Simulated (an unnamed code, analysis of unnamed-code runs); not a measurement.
# MgO (Fm-3m):V_O, energy along the line between two charge states (+2/+1)

Aim: the energy curves of two charge states of V_O in MgO (Fm-3m) along the line between their structures, and what follows for transitions and capture. Model: a cell of 54 host atoms with 1 O taken out, both states relaxed beforehand.

Program: the unnamed code. Level of theory: plane-wave PAW DFT, PBEsol; two charge states of a defect supercell on the line between their minima, with what follows for optical transitions and capture. Results are calculated unless marked as measured.

### Step 1. The structure

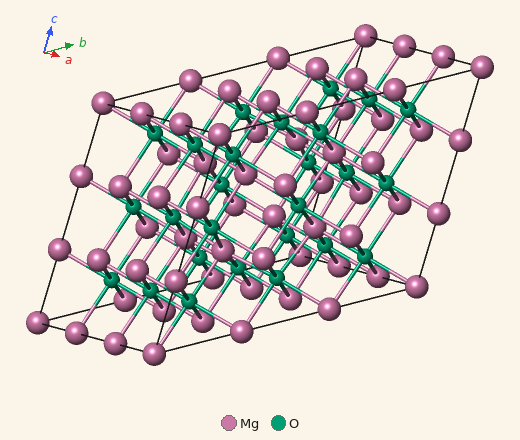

Start, viewed slightly off an axis; magnesium pink, oxygen teal. Bonds to atoms that aren't drawn are left out. Some periodic images of atoms are drawn too.

The cell holds 53 atoms: 27 Mg and 26 O. Cell: a = 8.941 Å, b = 8.941 Å, c = 8.941 Å, α = 60.0°, β = 60.0°, γ = 60.0°. It derives from MgO (space group Fm-3m). Nearest the centre at fractional (0.500, 0.500, 0.500): Mg32 at 2.21 Å, Mg44 at 2.21 Å, Mg28 at 2.21 Å, Mg50 at 2.21 Å, Mg34 at 2.22 Å, Mg46 at 2.22 Å, O26 at 2.95 Å, O10 at 2.95 Å. The cell carries charge +1.

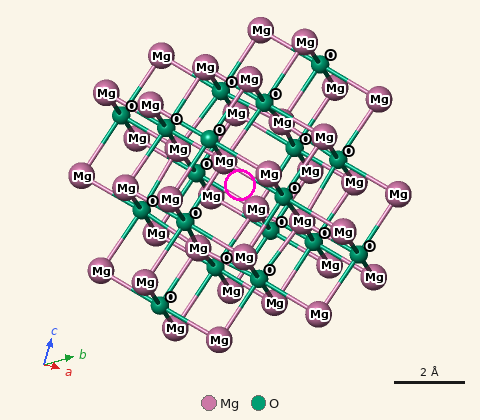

The atoms within 5 Å of the centre. A ring marks the centre wherever it is empty.

Known beforehand: the electronic dielectric constant, 3.24, and the static one, 10.37, from a response run on this crystal (DFPT, PBEsol) at that run's own cell.

The cell's shortest repeat is 8.9 Å.

Found beforehand by place-levels on the two relaxed states: the level (+2/+1) lies 1.47 eV above the valence top of a gap of 4.62 eV (PBEsol). Its points were sampled on a finer mesh than the zone-centre runs below, since the zone centre alone misses the host's energy in this cell.

### Step 2. Charge +1 at its own minimum

This point is the zero of the line: the relaxed structure of the state that holds the electron.

Contents of cc2.qp1_M1.l0/input.yaml:

```yaml
crystal:
  lattice:
    - [0.0, 6.32229854, 6.32229854]
    - [6.32229854, 0.0, 6.32229854]
    - [6.32229854, 6.32229854, 0.0]
  atoms:
    - { symbol: Mg, position: [9.74229e-06, 8.5823e-07, 0.00050463153] }
    - { symbol: O, position: [0.16647111372, 0.16645273901, 0.16696418828] }
    - { symbol: Mg, position: [7.73886e-06, -1.3784e-07, 0.33343218382] }
    - { symbol: O, position: [0.16647081087, 0.16645446938, 0.50113010311] }
    - { symbol: Mg, position: [9.35984e-06, 4.8097e-07, 0.66758288844] }
    - { symbol: O, position: [0.16553978362, 0.16552545684, 0.83497625225] }
    - { symbol: Mg, position: [1.166561e-05, 0.33292127047, 0.00050529283] }
    - { symbol: O, position: [0.16646770145, 0.50062052057, 0.16696324276] }
    - { symbol: Mg, position: [0.00052406824, 0.33316020687, 0.3336684702] }
    - { symbol: O, position: [0.1695551337, 0.49999765298, 0.50050420284] }
    - { symbol: Mg, position: [1.23251e-05, 0.33292204426, 0.66758110585] }
    - { symbol: O, position: [0.16956208053, 0.49999488034, 0.83095526811] }
    - { symbol: Mg, position: [1.268744e-05, 0.66707814804, 0.00050439959] }
    - { symbol: O, position: [0.16553671882, 0.83446985998, 0.16603390728] }
    - { symbol: Mg, position: [1.198193e-05, 0.66707413335, 0.33342951556] }
    - { symbol: O, position: [0.16955693847, 0.83045168039, 0.50050752562] }
    - { symbol: Mg, position: [-0.00050083689, 0.66683592255, 0.66734176855] }
    - { symbol: O, position: [0.16553597912, 0.83447089936, 0.8349808648] }
    - { symbol: Mg, position: [0.33293459441, -3.86221e-06, 0.00050615454] }
    - { symbol: O, position: [0.5006376654, 0.1664565929, 0.16696242878] }
    - { symbol: Mg, position: [0.33317344881, 0.00051354118, 0.33366696118] }
    - { symbol: O, position: [0.50001200818, 0.16954223631, 0.50050543827] }
    - { symbol: Mg, position: [0.33293486468, -3.33959e-06, 0.66758197864] }
    - { symbol: O, position: [0.50001268836, 0.16954425992, 0.83095881149] }
    - { symbol: Mg, position: [0.33317256366, 0.33316009439, 0.00101956736] }
    - { symbol: O, position: [0.50000935284, 0.49999894683, 0.17004821168] }
    - { symbol: Mg, position: [0.33317296278, 0.33315994107, 0.33366713453] }
    - { symbol: Mg, position: [0.32502548274, 0.32501323265, 0.67548585463] }
    - { symbol: O, position: [0.50000985306, 0.49999825022, 0.83096007379] }
    - { symbol: Mg, position: [0.33293557205, 0.66707263822, 0.00050827313] }
    - { symbol: O, position: [0.500012456, 0.83045180461, 0.17005149687] }
    - { symbol: Mg, position: [0.32502622351, 0.67498229772, 0.32552083826] }
    - { symbol: O, position: [0.50001188932, 0.83045067796, 0.50050532845] }
    - { symbol: Mg, position: [0.32502594559, 0.67498510435, 0.67548875763] }
    - { symbol: O, position: [0.49938683999, 0.83353880236, 0.83404613192] }
    - { symbol: Mg, position: [0.66708861794, -1.58631e-06, 0.0005047228] }
    - { symbol: O, position: [0.83448360224, 0.16552443376, 0.1660326941] }
    - { symbol: Mg, position: [0.66708666771, -1.97646e-06, 0.33342840724] }
    - { symbol: O, position: [0.83046418067, 0.16954388562, 0.50050795619] }
    - { symbol: Mg, position: [0.66684676789, -0.00051609518, 0.66734419265] }
    - { symbol: O, position: [0.83448532876, 0.16552544465, 0.83497805969] }
    - { symbol: Mg, position: [0.66708436546, 0.33292486989, 0.00050789022] }
    - { symbol: O, position: [0.83046786214, 0.49999473001, 0.17004911703] }
    - { symbol: Mg, position: [0.67499245518, 0.32501484372, 0.32552009916] }
    - { symbol: O, position: [0.83046376131, 0.49999707901, 0.50050499028] }
    - { symbol: Mg, position: [0.67499581377, 0.32501194958, 0.67549180607] }
    - { symbol: O, position: [0.8335540159, 0.49937096957, 0.83404619972] }
    - { symbol: Mg, position: [0.66685032007, 0.66683526712, -8.79645e-06] }
    - { symbol: O, position: [0.83448573295, 0.8344697591, 0.16603091422] }
    - { symbol: Mg, position: [0.67500052165, 0.67498021389, 0.32551771226] }
    - { symbol: O, position: [0.83355209353, 0.83353909022, 0.49988071206] }
    - { symbol: Mg, position: [0.6668506177, 0.6668351048, 0.66734501182] }
    - { symbol: O, position: [0.83355349656, 0.83353927936, 0.83404644667] }
  host:
    repeats: [3, 3, 3]
    atoms:
      - { symbol: Mg, position: [0.0, 0.0, 0.0] }
      - { symbol: O, position: [0.5, 0.5, 0.5] }
total_charge: 1
basis:
  ecutwfc: 420
  xc_grid: 2
hamiltonian:
  xc: pbesol
  pseudopotentials: { kind: paw, paw: { folder: soft_1 }, xc_functional: pbe }
kpoints:
  mp_grid: { grid: [1, 1, 1] }
magnetization:
  spin_polarized: true
  initial_magnetization: 1
  spin_locking: { lock_magnetization: hard }
scf:
  occupations: { method: fermi_dirac, width: 0.01 }
  max_iter: 100
output:
  forces: true
  charged_corrections:
    epsilon: 3.24
    static_epsilon: 10.37
    defect_position: [0.5, 0.5, 0.5]
  eigenvalues: true
checkpoint:
  read: "../qp1_M1.relax_smeared.run"
  write: "../cc2.qp1_M1.l0.run"
  compress: false
  write_wavefunctions: false
  write_every: 100000
```

The run is started by

```console
dft run input.yaml --threads 4 --pin off --max-ram 11304MiB --backend cpu --events-out ev --progress --plain --runs-dir out
```

Numbers of over 12 decimals in the logs are rounded to 6 here.

The log of the run:

```text
[... repeated set-up lines and file paths are left out, and long positions are rounded to six places ...]
Warning: the atoms were moved onto the symmetric positions of the space group found under crystal.symmetry.tolerance 1.0e-5 (fractional; [...]
Warning: checkpoint.read: the run can stay near the saved state's solution: 52 site(s) moved relative to the saved geometry (max |Δs| = 5.555e-6 fractional); [...]
Engine: dft, aarch64-unknown-linux-gnu
Pseudopotentials: kind: paw
Pseudopotential: Mg, paw, valence charge 10, recommended cutoff 420 eV (normal), soft_1/Mg.paw
Pseudopotential: O, paw, valence charge 6, recommended cutoff 420 eV (normal), soft_1/O.paw
Functional definition: PBEsol
  exchange = pbesol_x
  correlation = pbesol_c
Crystal: 53 atoms, lattice volume = 505.423 Å³
Basis set: ecut = 420 eV, 9841 PW (Γ), exchange–correlation on 120×120×120 points (8 copies of the dense FFT grid, shifted against one another)
Bands: 266, of which v1, the nominal top of the filled ones, is band 213 counted from 1 (212 counted from 0)
Symmetry: 48 space group operations
Space group: Fm-3m (ITA 225), of the structure as read, at distance tolerance 8.0e-5 Å
Magnetic group: BNS 225.116 (UNI 1618), of the structure as read, at distance tolerance 8.0e-5 Å
k-points: 1
Non-local potential: Mg, projectors of the file, l = 0: 3, l = 1: 2, l = 2: 1
Non-local potential: O, projectors of the file, l = 0: 2, l = 1: 2, l = 2: 1
PAW form: soft (Blöchl's): semilocal exchange-correlation on the pseudo side does not see the compensation charge
PAW frozen core: Mg, regenerated for the run's functional, and the local potential with it (the file was generated under x = pbe(κ = 0.804, μ = 0.219515), c = pbe(β = 0.066725))
PAW frozen core: O, regenerated for the run's functional, and the local potential with it (the file was generated under x = pbe(κ = 0.804, μ = 0.219515), c = pbe(β = 0.066725))
PAW one-centre angular grid: Mg, 110 points (default); XC on 64 Gauss nodes
PAW one-centre angular grid: O, 110 points (default); XC on 64 Gauss nodes
Initial density: read from a saved state, or passed on in memory by an earlier SCF of this step, an earlier step, the calling program or the single point that the run made first, carried with its atoms to this geometry
Starting moments: Σ|m| = 1 μB on 53 of 53 sites; this step starts from the density that it was given
Initial wavefunctions: pseudopotential atomic-orbital guess
Functional: x = pbesol(κ = 0.804, μ = 0.123457), c = pbesol(β = 0.046)
iter 1 solved again at ethr=1.16e-7 eV; its pass at ethr=3.10e-3 eV (dr2=4.92e-4 eV) is discarded
SCF iter   1: F=—  HF=-66292.073512 eV  |F-HF|=—  |Δ(HF+E_count)|=         —  Δρ=9.18e-7 (↑8.59e-7 ↓9.18e-7)  dr2=8.32e-9  dr2_m=9.93e-10  M=1.000 μB ∫|m|=1.055 μB  β_m=0.30  ethr=1.16e-7  ⟨swp⟩=4.5  Hψ=3630  notcnv=0
eigensolver tolerance schedule: the retry pair's looser diagonalisation over-reported the residual by 59122.61 of it (diagonalisation noise at an unbounded share of the residual, at the tolerance the schedule requests for it); [...]
preconditioner: auto → Resta (q_TF=auto, 2.651 Å⁻¹)  ε∞=3.4  [insulator: Δε(μ)=2.859 eV  Ē_g=15.464 eV  σ=0.010 eV  W_gap=1.00  n_scr=168 (ndim 8)  ℏωp=23.9 eV  f_vac=0.000  D(μ)=0.00/eV (n_scr^D=0)  ε∞_Penn≈3.4]
spin=Collinear: Resta preconditioning applied to the charge; magnetization (m = ρ↑ − ρ↓) channel mixes plain (no charge-response kernel on spin).
SCF iter   2: F=—  HF=-66292.072856 eV  |F-HF|=—  |Δ(HF+E_count)|=   6.55e-4  Δρ=5.69e-7 (↑4.37e-7 ↓5.69e-7)  dr2=3.65e-9  dr2_m=2.38e-10  M=1.000 μB ∫|m|=1.055 μB  β_m=0.37  ethr=1.96e-12  ⟨swp⟩=5.0  Hψ=2417  notcnv=0
SCF iter   3: F=-66292.072856 eV  HF=-66292.072856 eV  |F-HF|=1.46e-11  |Δ(HF+E_count)|=  4.37e-11  Δρ=2.79e-7 (↑2.22e-7 ↓2.79e-7)  dr2=1.09e-9  dr2_m=9.10e-11  M=1.000 μB ∫|m|=1.055 μB  ethr=1.00e-12  ⟨swp⟩=1.5  Hψ=1206  notcnv=0
SCF 1 converged in 3 iterations: F = -66292.072856 eV  dr2 = 1.09e-9
  greatest PAW one-centre occupation: 1.000 electrons in one spin orbital (limit 2), on the Mg atom at site 0 (counted from 0), in its partial waves of l = 0
SCF converged after 3 iterations
Magnetization: 1.0000 μB (213.0000 up, 212.0000 down)
Absolute magnetization: 1.0481 μB (∫|ρ↑−ρ↓|, with the PAW one-centre terms)
Spin contamination: 0.0026 ħ² per cell (⟨S²⟩ above its minimum at these occupations)
Per-site moments (μB) at R_I (Å): [(0.000144932, 0.863371), (0.000514328, 0.868229), (0.00142974, 0.868229), [... 50 left out ...]
Free energy (F): -66292.072856 eV
Harris-Foulkes:  -66292.072856 eV  (|F-HF|=1.46e-11)
Internal energy: -66292.072856 eV  (E = F + TS)
E sigma→0 (E₀):  -66292.072856 eV
Fermi energy:    9.988178 (↑ 11.127951, ↓ 9.229066) eV
--- Per-component energies (eV) ---
  E_band       = -7983.800022
  E_kinetic    = 6377.331868
  E_local      = -46264.108009  (includes V_loc(G=0)·N_el)
  E_nonlocal   = 6633.657556
  E_hartree    = 15431.344525
  E_xc         = -2601.498017
  E_vxc        = -3351.016079  (∫ρ·V_xc dr)
  E_paw        = -11895.472305  (= ΣΔE_a)
  E_vpaw       = -2242.375205  (= ΣTr[D̂ρ^β])
  E_aug_tail   = 0.018900  (compensation charges beyond the density's cutoff)
  E_ewald      = -33975.854143
  E_core_change = 2.506769  (= ΣΔE_core)
  E_smearing   = -0.000000  (= −TS)
  E_closure    = 0.000000  (closes the sum)
  E_deformation_potential = 18.046856  (in the stress; not in F)
  Σ components = -66292.072856   (vs F -66292.072856, Δ=0.00e0)
--- Forces (eV/Å), atoms counted from 1 ---
  atom   1  Mg     0.00000000    -0.00000000    -0.00000000
  atom   2  O      0.00004461     0.00004461     0.00004461
  [... 7 atoms left out ...]
  atom  10  O      0.00000000    -0.00000718    -0.00000718
  [... 11 atoms left out ...]
  atom  22  O     -0.00000718    -0.00000000    -0.00000718
  [... 3 atoms left out ...]
  atom  26  O     -0.00000718    -0.00000718     0.00000000
  [... 1 atom left out ...]
  atom  28  Mg     0.00000000     0.00000000     0.00041151
  [... 2 atoms left out ...]
  atom  31  O      0.00000000    -0.00000718     0.00000718
  atom  32  Mg     0.00000000     0.00041151    -0.00000000
  [... 1 atom left out ...]
  atom  34  Mg    -0.00041151     0.00000000     0.00000000
  [... 9 atoms left out ...]
  atom  44  Mg     0.00041151     0.00000000     0.00000000
  [... 1 atom left out ...]
  atom  46  Mg     0.00000000    -0.00041151    -0.00000000
  [... 3 atoms left out ...]
  atom  50  Mg     0.00000000     0.00000000    -0.00041151
  [... 3 atoms left out ...]
  max |Σ_I F_I| component: 1.76e-19 eV/Å
--- Charged-cell corrections in eV (Makov–Payne, q = +1.000 e, ε = 3.240 of the electrons, 10.370 with the ions) ---
  F (periodic)     = -66292.072856  (uncorrected; the corrections below are reported, never added to it)
  E_corr1          = +0.805746  (monopole, q²α_M/2εL)
  F Makov-Payne    = n/a  (the rows are of the electrons' constant alone; dft place-levels tells what screens the charge)
  no potential alignment in this run, which stands beside a crystal: run the host's input off dft write-host-input, and read the two finished runs by dft place-levels (neither reads a slab, a wire or a sheet, whose cell leaves a vacuum)
--- Band table (eV) ---
  k-point 0 ↑: bands = ["-64.2493", "-64.2478", "-64.2478", "-64.2478", [... 258 left out ...] "20.0232", "20.0232", "20.1187", "20.1187"]
  k-point 0 ↓: bands = ["-64.2398", "-64.2383", "-64.2383", "-64.2383", [... 258 left out ...] "20.1251", "20.1251", "20.1309", "20.1309"]
```

Wall time 6.7 s (4 threads of Arm Neoverse V1, shared host); peak memory 0.97 GiB.

The column dr2 measures how far the density is from self-consistency, as an energy; F and HF (Harris–Foulkes) agree once it is small.

### Step 3. Single points along the line

The two minima differ in many coordinates; the straight line between them reduces these to one, along which both energy curves can be drawn. Points beyond both ends test how harmonic the wells are.

Structures on the straight line R(λ) = R₀ + λ (R₁ − R₀), with the centre of mass held: λ = 0 is the minimum of charge +1, λ = 1 that of charge +2. Each run starts from a saved state.

One of them, charge +2, at λ = -0.5:

The input cc2.qp2.lm0.5/input.yaml repeats cc2.qp1_M1.l0/input.yaml but for the atoms, which stand at λ = -0.5, and these sections:

```yaml
total_charge: 2
output:
  forces: true
  charged_corrections:
    epsilon: 3.24
    static_epsilon: 10.37
    defect_position: [0.5, 0.5, 0.5]
checkpoint:
  read: "../qp2.relax_smeared.run"
  write: "../cc2.qp2.lm0.5.run"
  compress: false
  write_wavefunctions: false
  write_every: 100000
```

Left out against it: magnetization.

The log of the run:

```text
[...]
Warning: at least one further symmetry operation maps every atom of the structure, as the run holds it, onto an atom to within 1.29e-5 (fractional), and is not used: to satisfy it, and what else the atoms miss by up to 2.00e-5, twice [...]
[...]
Crystal: 53 atoms, lattice volume = 505.423 Å³
[...]
[... 8 atoms left out ...]
  atom  43  O      0.73857810    -0.00015515    -0.73815649
  atom  44  Mg    -2.24975983     0.00036346     0.00021142
  [... 1 atom left out ...]
  atom  46  Mg     0.00019697     2.24939705    -0.00006185
  [... 3 atoms left out ...]
  atom  50  Mg     0.00040715    -0.00001083     2.24909196
  [... 3 atoms left out ...]
  max |Σ_I F_I| component: 1.38e-5 eV/Å
[...]
E_corr1          = +3.222983  (monopole, q²α_M/2εL)
[...]
--- Band table (eV) ---
[...]
[key lines of the parts left out:]
SCF converged after 7 iterations
Free energy (F): -66300.440017 eV
Fermi energy:    8.199496 eV
```

Wall time 4.5 s (4 threads); peak memory 0.69 GiB.

One of them, charge +1, moment 1, at λ = -0.5:

The input cc2.qp1_M1.lm0.5/input.yaml has the atoms of cc2.qp2.lm0.5/input.yaml; these sections differ:

```yaml
total_charge: 1
magnetization:
  spin_polarized: true
  initial_magnetization: 1
  spin_locking: { lock_magnetization: hard }
checkpoint:
  read: "../qp1_M1.relax_smeared.run"
  write: "../cc2.qp1_M1.lm0.5.run"
  compress: false
  write_wavefunctions: false
  write_every: 100000
```

The log of the run:

```text
[...]
Crystal: 53 atoms, lattice volume = 505.423 Å³
Basis set: ecut = 420 eV, 9841 PW (Γ), exchange–correlation on 120×120×120 points (8 copies of the dense FFT grid, shifted against one another)
Bands: 266, of which v1, the nominal top of the filled ones, is band 213 counted from 1 (212 counted from 0)
Symmetry: 1 space group operations
[...]
atom  44  Mg    -0.72694462     0.00033921     0.00024610
  [... 1 atom left out ...]
  atom  46  Mg     0.00010429     0.72672810    -0.00011406
  [... 3 atoms left out ...]
  atom  50  Mg     0.00036666    -0.00001915     0.72644959
  [... 3 atoms left out ...]
  max |Σ_I F_I| component: 1.43e-6 eV/Å
[...]
E_corr1          = +0.805746  (monopole, q²α_M/2εL)
[...]
--- Band table (eV) ---
[...]
[key lines of the parts left out:]
SCF converged after 7 iterations
Magnetization: 1.0000 μB (213.0000 up, 212.0000 down)
Free energy (F): -66291.946021 eV
Fermi energy:    9.490482 (↑ 10.879387, ↓ 9.012421) eV
```

Elapsed: 8.2 s, on 4 threads; peak memory 0.98 GiB.

Energies over each state's lowest point (eV):

```tsv
λ	Q (amu½ Å)	charge +2	charge +1, moment 1
-0.5	-0.555	1.1574	0.1268
-0.25	-0.277	0.8062	0.0316
0	0.000	0.5175	0.0000
0.25	0.277	0.2920	0.0314
0.5	0.555	0.1301	0.1248
0.75	0.832	0.0326	0.2792
1	1.109	0.0000	0.4933
1.25	1.387	0.0330	0.7654
1.5	1.664	0.1321	1.0939
```

The 18 points took 1.9 min together, 5.7 s each at the median.

On a common scale the upper curve is charge +2 with an electron at the conduction bottom, so its minimum is set 3.16 eV (gap less level) over that of charge +1.

### Step 4. Analysis of the line

Each curve is fitted by a parabola E = ½ Ω² Q² through its own minimum; ħΩ is the phonon energy of the one effective mode and S = relaxation energy / ħΩ its Huang–Rhys factor.

ΔQ = 1.109 amu½ Å, ΔR = 0.237 Å, so the mode's mass is 21.9 amu.

```tsv
state	ħΩ (meV)	relaxation energy (eV)	S	largest miss of the parabola (meV)
charge +2	59.2	0.518	8.75	3.3
charge +1, moment 1	57.6	0.493	8.56	5.4
```

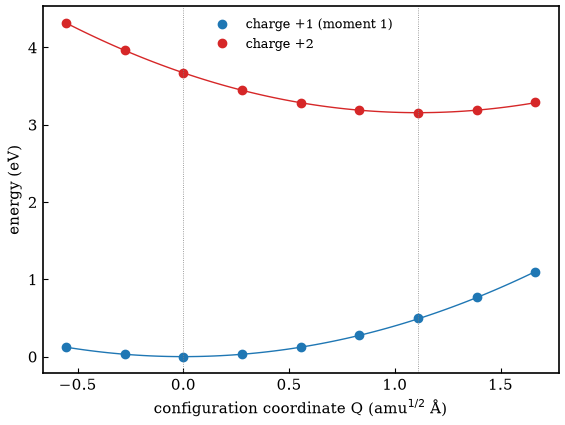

Both curves on one scale: computed points and the parabolas through each minimum. Dotted lines mark the two minima.

Move from the lower to the upper state's minimum by atom:

```tsv
atom	x (Å)	y (Å)	z (Å)	size
Mg44	-0.0810	0.0000	0.0000	0.0810
Mg46	0.0000	0.0810	0.0000	0.0810
Mg28	0.0000	0.0000	-0.0810	0.0810
Mg32	0.0000	-0.0810	0.0000	0.0810
Mg50	0.0000	0.0000	0.0810	0.0810
Mg34	0.0810	0.0000	0.0000	0.0810
O22	0.0240	0.0000	0.0240	0.0339
O31	0.0000	0.0240	-0.0240	0.0339
O29	-0.0240	-0.0240	0.0000	0.0339
O39	0.0240	-0.0240	0.0000	0.0339
O45	0.0000	-0.0240	-0.0240	0.0339
O12	-0.0240	0.0000	0.0240	0.0339
```

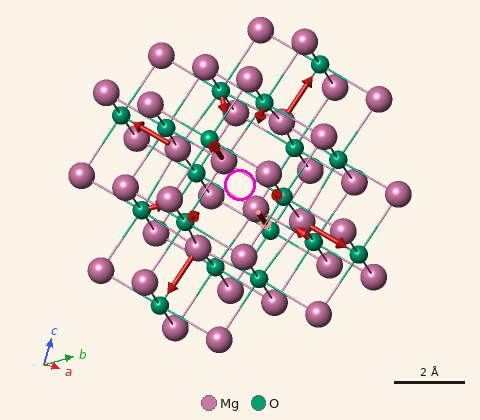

Move from the lower to the upper state's minimum as arrows, the longest 0.081 Å. Atoms within 5 Å of the centre. A ring marks the centre wherever it is empty.

[end of part 1 of 3]

[Logs are printed without paths, hosts, clocks, repeated set-up lines and the standing remarks that a program may print on its own settings, such as how far it seeks lower states.]

[Hosts, paths, dates, database ids (printed as entryN), source tags and the programs' standing remarks are cut or masked in the printed files.]

[For some hosts the program warned that the k-mesh of the response run may be too coarse for force constants and the static dielectric constant; such warnings are not shown here.]
